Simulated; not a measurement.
# MnPd: magnetic order against temperature

MnPd (space group P4/mmm, No. 123), a = 2.877 Å and c = 3.585 Å. Classical Heisenberg spins (576 of them), simulated by Monte Carlo with exchange couplings computed with PBEsol.

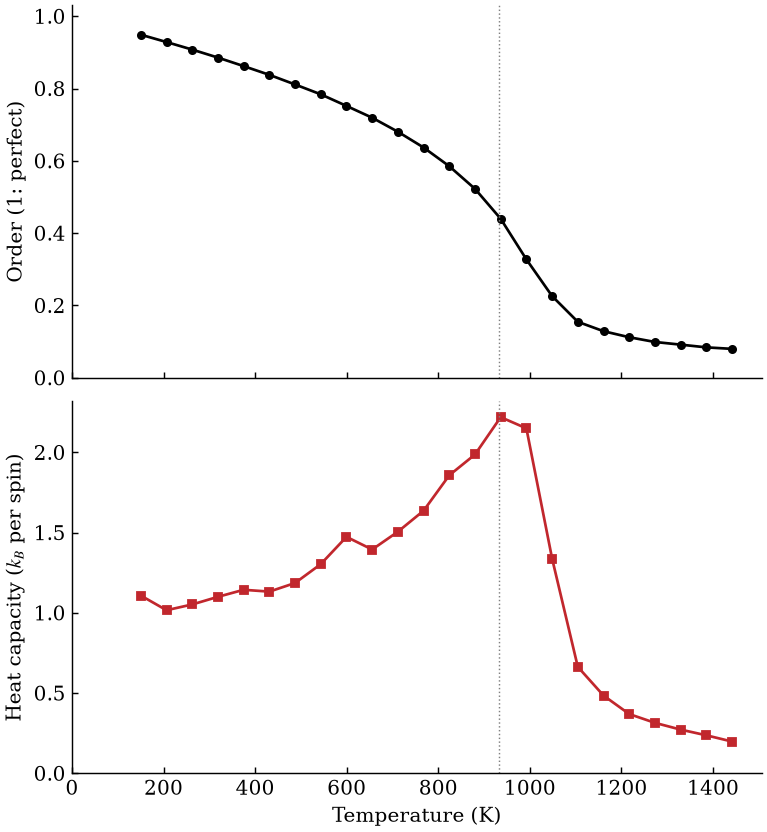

The heat capacity peaks near 932 K, where the antiferromagnetic order breaks down; the grid of temperatures makes this uncertain by some 56 K. Mean-field theory with the same couplings puts the transition at 1239 K, about 30 % higher, because it leaves out the fluctuations of neighbouring spins. Couplings and temperature belong to the order that was computed; the real material may order differently. Above the peak a little order remains because the simulated piece of crystal is finite, and the scatter of the points is statistical. Towards low temperature the heat capacity tends to one k_B per spin, not to zero: the spins are classical vectors. A weak magnetic anisotropy is included.

Cost of the run (SCF, exchange couplings and bands, from a saved state, PBEsol, spin-polarised, MnPd, 4 atoms, k-mesh 7×14×10, cutoff 420 eV): 19 min of wall time on 4 threads of Intel Xeon 6975P-C (Granite Rapids), shared host. The earlier runs whose files it reads are not counted.
